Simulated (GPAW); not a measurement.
# The K absorption edge of Mg: what the core hole does

Mg, tetragonal, space group I4/mmm (No. 139), a = 3.672 Å and c = 3.359 Å. The nearest neighbours of the Mg atom in question are 14 Mg at 3.09 to 3.67 Å. GPAW gave the spectrum, with LDA and dipole transitions into the empty bands. Each line is drawn as a Gaussian of 0.9 eV full width that widens to 3.5 eV at 25 eV.

Both curves are for the same site and scaled to the same mean over the first 20 eV, so a change of the whole doesn't show. Each counts energy from its own Fermi level.

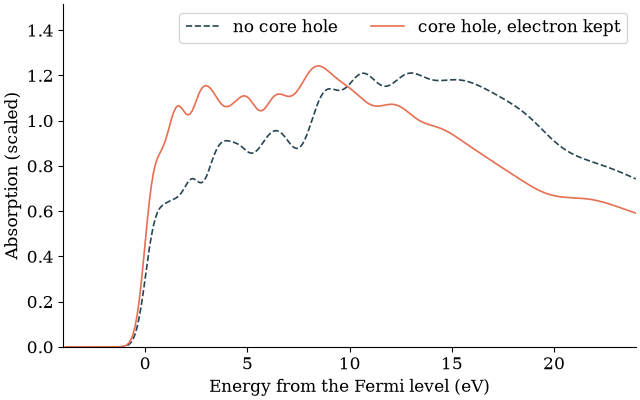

With the hole, the first 6 eV of the scaled curve hold 34 % more weight than without it. Point by point the curves differ by up to 34 % of the greatest height. A core hole attracts the excited electron and pulls the empty states of its atom down. With holes 7.7 Å apart the shape may not be converged with the size of the cell. Mg normally takes another structure (P6₃/mmc).

The underlying crystal structure is not the ambient form of Mg, or its cell was measured under non-ambient conditions.

Values given without a source come from calculations.

Run times and hardware (GPAW, LDA, Mg, cutoff 430 eV), all on 4 MPI ranks of Arm Neoverse V2, shared host:

| run | atoms | k-mesh | spectrum's k-mesh | empty bands | core hole | wall time |
| --- | --- | --- | --- | --- | --- | --- |
| SCF | 1 | 10×10×10 | – | – | – | 2.9 s |
| core-level spectrum | 1 | 14×14×14 | 12×12×12 | 17 | – | 13 s |
| core-level spectrum | 15 | 4×4×4 | 6×6×6 | 204 | XCH | 10 min |
